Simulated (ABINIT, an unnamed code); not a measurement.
# CsPbF3 (Pm-3m): G0W0 with ABINIT, start to end, part 3 of 3

Wanted: ground state, empty states, screening and self-energy for CsPbF3 (Pm-3m).

ABINIT 10.8.3; PBEsol and many-body steps on it, plane waves. Known limits of the many-body steps: not at the basis limit; exchange with frozen shells missing; no spin-orbit coupling; coarse k mesh.

So far. Step 4 (Empty states on the mesh, 2×2×2 mesh, 216 bands): On this mesh the gap is 2.530 eV. Step 5 (Screening, 2×2×2 mesh, 198 bands, screening to 176.9 eV): Local fields lower ε∞ by 15 %. On a Γ-centred mesh this coarse the value itself is usually too large, while a short band sum pulls it down.

## Step 6: Self-energy, 2×2×2 mesh, 198 bands, screening to 176.9 eV

The self-energy is evaluated for the states that the input lists, and the levels follow from it, in one-shot runs by the linearised quasiparticle equation.

This step: G0W0 on PBEsol, plane waves, norm-conserving pseudopotentials.

Contents of run.abi:

```
acell 3*1.0 Angstrom
rprim 
  4.774800000000 0.000000000000 0.000000000000
  0.000000000000 4.774800000000 0.000000000000
  0.000000000000 0.000000000000 4.774800000000
ntypat 3
znucl 55 82 9
natom 5
typat 1 2 3 3 3
xred 
  0.500000000000 0.500000000000 0.500000000000
  0.000000000000 0.000000000000 0.000000000000
  0.500000000000 0.000000000000 0.000000000000
  0.000000000000 0.500000000000 0.000000000000
  0.000000000000 0.000000000000 0.500000000000
pp_dirpath "pseudos"
pseudos "Cs.upf, Pb.upf, F.upf"
ecut 36
ngkpt 2 2 2
nshiftk 1
shiftk 0 0 0
kptopt 1
chksymbreak 0
istwfk *1
occopt 1
irdwfk 1
optdriver 4
nband 198
gwcalctyp 0
ecutsigx 36
symsigma 1
nkptgw 2
kptgw 
  0.5000000000 0.5000000000 0.5000000000
  0.0000000000 0.0000000000 0.0000000000
bdgw 
  19 25
  20 25
ecuteps 6.5
irdscr 1
ppmodel 1
indata_prefix "in"
outdata_prefix "out"
tmpdata_prefix "tmp"
```

Run with:

```
$ OMP_NUM_THREADS=1 mpirun -n 4 abinit run.abi > log
```

Numbers of over 12 decimals in the logs are rounded to 6 here.

The log of the run:

```text
.Version 10.8.3 of ABINIT. v10.8.2 released Aug 2026.

 Symmetries : space group Pm -3 m (#221); Bravais cP (primitive cubic)
[... echo of the input left out ...]
== DATASET  1 ==================================================================
-   mpi_nproc: 4, omp_nthreads: 1 (-1 if OMP is not activated)

--- !DatasetInfo
iteration_state: {dtset: 1, }
dimensions: {natom: 5, nkpt: 4, mband: 198, nsppol: 1, nspinor: 1, nspden: 1, mpw: 7624, }
cutoff_energies: {ecut:  36.0, pawecutdg:  -1.0, }
electrons: {nelect:   4.40000000E+01, charge:   0.00000000E+00, occopt:   1.00000000E+00, tsmear:   1.00000000E-02, }

 SIGMA: Calculation of the GW corrections

 Based on a program developped by R.W. Godby, V. Olevano, G. Onida, and L. Reining.
 Incorporated in ABINIT by V. Olevano, G.-M. Rignanese, and M. Torrent.
.Using double precision arithmetic ; gwpc =  8

[... cell and pseudopotentials left out ...]
--------------------------------------------------------------------------------

 ==== K-mesh for the wavefunctions ====
 Number of points in the irreducible wedge :     4
[... list of points left out ...]
 Together with 48 symmetry operations and time-reversal symmetry
 yields     8 points in the full Brillouin Zone.

 ==== Q-mesh for screening function ====
 Number of points in the irreducible wedge :     4
[... list of points left out ...]
 Together with 48 symmetry operations and time-reversal symmetry
 yields     8 points in the full Brillouin Zone.

 vcoul_init : cutoff-mode = AUXILIARY_FUNCTION
 q-points for optical limit:   1
     1)      0.000010    0.000020    0.000030
 setmesh: FFT mesh size selected  =    50x   50x   50
          total number of points  =       125000

 Number of electrons calculated from density =   44.0000; Expected =   44.0000
 average of density, n =  0.059895
 r_s =    1.5855
 omega_plasma =   23.6075 [eV]

 === KS Band Gaps ===
  >>>> For spin  1
   Minimum direct gap =   2.5304 [eV], located at k-point      :   0.5000  0.5000  0.5000
   Fundamental gap    =   2.5304 [eV], Top of valence bands at :   0.5000  0.5000  0.5000
                                       Bottom of conduction at :   0.5000  0.5000  0.5000
 SIGMA fundamental parameters:
 PLASMON POLE MODEL  1
 number of plane-waves for SigmaX                 7521
 number of plane-waves for SigmaC and W            587
 number of plane-waves for wavefunctions          7521
 number of bands                                   198
 number of independent spin polarizations            1
 number of spinorial components                      1
 number of k-points in IBZ                           4
 number of q-points in IBZ                           4
 number of symmetry operations                      48
 number of k-points in BZ                            8
 number of q-points in BZ                            8
 number of frequencies for dSigma/dE                 9
 frequency step for dSigma/dE [eV]                0.25
 number of omega for Sigma on real axis              0
 max omega for Sigma on real axis  [eV]           0.00
 zcut for avoiding poles [eV]                     0.10

 EPSILON^-1 parameters (SCR file):
 dimension of the eps^-1 matrix on file            587
 dimension of the eps^-1 matrix used               587
 number of plane-waves for wavefunctions          7521
 number of bands                                   198
 number of q-points in IBZ                           4
 number of frequencies                               2
 number of real frequencies                          1
 number of imag frequencies                          1

 matrix elements of self-energy operator (all in [eV])

 Perturbative Calculation

--- !SelfEnergy_ee
iteration_state: {dtset: 1, }
kpoint     : [   0.500,    0.500,    0.500, ]
spin       : 1
KS_gap     :    2.530
QP_gap     :    4.120
Delta_QP_KS:    1.590
data: !SigmaeeData |
     Band     E0 <VxcDFT>   SigX SigC(E0)      Z dSigC/dE  Sig(E)    E-E0       E
       19  -0.527 -21.827 -29.360   5.995   0.760  -0.315 -22.996  -1.169  -1.696
       20  -0.527 -21.827 -29.360   5.995   0.760  -0.315 -22.996  -1.169  -1.696
       21  -0.527 -21.827 -29.360   5.995   0.760  -0.315 -22.996  -1.169  -1.696
       22   3.048 -21.458 -25.605   3.125   0.794  -0.260 -22.270  -0.811   2.237
       23   5.579  -9.904  -6.117  -2.869   0.848  -0.179  -9.125   0.778   6.357
       24   5.579  -9.904  -6.117  -2.869   0.848  -0.179  -9.125   0.778   6.357
       25   5.579  -9.904  -6.117  -2.869   0.848  -0.179  -9.125   0.778   6.357

--- !SelfEnergy_ee
iteration_state: {dtset: 1, }
kpoint     : [   0.000,    0.000,    0.000, ]
spin       : 1
KS_gap     :    8.096
QP_gap     :    9.898
Delta_QP_KS:    1.802
data: !SigmaeeData |
     Band     E0 <VxcDFT>   SigX SigC(E0)      Z dSigC/dE  Sig(E)    E-E0       E
       20  -0.689 -21.411 -28.788   5.850   0.762  -0.312 -22.574  -1.163  -1.852
       21  -0.689 -21.411 -28.788   5.850   0.762  -0.312 -22.574  -1.163  -1.852
       22  -0.689 -21.411 -28.788   5.850   0.762  -0.312 -22.574  -1.163  -1.852
       23   7.407  -7.730  -3.425  -3.561   0.859  -0.164  -7.092   0.639   8.046
       24   7.539  -7.580  -3.310  -3.392   0.858  -0.166  -6.827   0.753   8.292
       25   7.539  -7.580  -3.310  -3.392   0.858  -0.166  -6.827   0.753   8.292

== END DATASET(S) ==============================================================
================================================================================

 -outvars: echo values of variables after computation  --------
           etotal      0.0000000000E+00
            nband         198
             nkpt           4
          spgroup         221
 [... the other variables as echoed above ...]

 Calculation completed.
```

This step gave:

```yaml
g0w0_gap_on_the_points_computed: 4.12 eV
starting_gap_on_the_mesh: 2.530 eV
k_of_the_valence_top: 0.5, 0.5, 0.5
k_of_the_conduction_bottom: 0.5, 0.5, 0.5
z_at_the_valence_top: 0.794
z_at_the_conduction_bottom: 0.848
least_direct_g0w0_gap_on_the_computed_points: 4.12 eV
```

The gap on the mesh goes from 2.53 eV to 4.12 eV, a correction of +1.59 eV.

Limits: finite bands, cutoff and mesh; exchange with frozen shells missing; no spin-orbit coupling; coarse k mesh. v1 is the top filled band, c1 the lowest empty one. The levels before and after the correction (eV, zero at the valence-band top of each column):

|  | conduction bottom | valence top |
| --- | --- | --- |
| Kohn-Sham | 2.53 | 0.00 |
| G0W0 | 4.12 | 0.00 |

|  | level | energy (eV) |
| --- | --- | --- |
| Kohn-Sham | (0.5 0.5 0.5) v4-v2 | -3.575 |
| Kohn-Sham | (0.5 0.5 0.5) v1 | 0.000 |
| Kohn-Sham | (0.5 0.5 0.5) c1-c3 | 2.530 |
| G0W0 | (0.5 0.5 0.5) v4-v2 | -3.933 |
| G0W0 | (0.5 0.5 0.5) v1 | 0.000 |
| G0W0 | (0.5 0.5 0.5) c1-c3 | 4.120 |

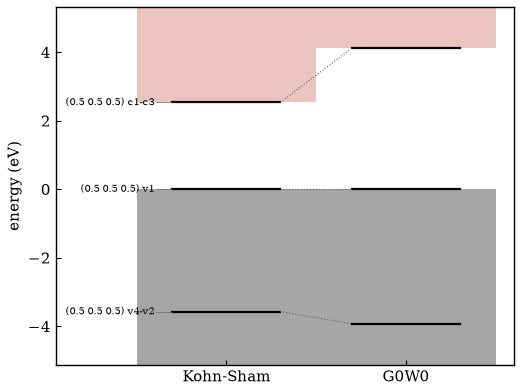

Levels before and after the correction. Shaded: valence and conduction bands.

## Step 8: Outcome

```yaml
pbesol_gap: 2.53 eV, direct
g0w0_gap_on_the_mesh: 4.12 eV
gw_settings: 2×2×2 mesh, 198 bands, screening to 176.9 eV, Godby-Needs plasmon pole
known_limits: not at the basis limit; exchange with frozen shells missing; no spin-orbit coupling; coarse k mesh
```

What this shows: G0W0 moves the gap on the mesh from 2.53 eV to 4.12 eV (+1.59 eV), with Z of 0.79 and 0.85 at the edges. Local fields lower the RPA ε∞ on this mesh from 5.19 to 4.44; a Γ-centred mesh this coarse tends to raise both, most where the direct gap is narrow, while a short band sum lowers them. Only 2 of the mesh's irreducible points were corrected, so a valley elsewhere could overtake. Bands and cutoff are finite, so the gap is not at the basis limit. The miss can reach some tenths of an eV and take either sign; the mesh is an error of its own. In the G0W0 run levels were corrected at 2 k points alone, so a gap called «on the mesh» is the least over those, and an edge elsewhere would be missed. The 2×2×2 mesh is coarse for this cell, which bears on the long-range parts of exchange and screening. Where an edge is built on 6p states of lead, bismuth or thallium, scalar-relativistic gaps usually stand too wide, by a few tenths to over one eV. This is the ideal cubic cell; many perovskites, halides above all, are cubic only on average, and local tilts or off-centring can widen the gap. The norm-conserving file of at least one element keeps a d shell over frozen s and p shells of the same row. Exchange with those shells is missing from the self-energy, an error of 0.3 to 0.9 eV in cases checked, whose sign depends on which edge lies on those atoms. The many-body steps are scalar-relativistic: spin-orbit coupling is not in them.

[Paths, hosts, dates, memory and timing lines, banners, echoed tables and standing remarks are left out of the program output.]

[Logs are printed without paths, hosts, clocks, repeated set-up lines and the standing remarks that a program may print on its own settings, such as how far it seeks lower states.]

[Runs of the session that timed out or met a known fault of the program may be left out.]

[Hosts, paths, dates, database ids (printed as entryN), source tags and the programs' standing remarks are cut or masked in the printed files.]

[G0W0 gaps are taken among the corrected bands and points alone; a level outside them can change the order at an edge.]

[Where the unnamed code stands beside ABINIT at settings called matched, ABINIT's density can come from a denser mesh and the files from another edition; pairs whose starting gaps differed by over 0.03 eV were left out, so agreement reads better than it is.]
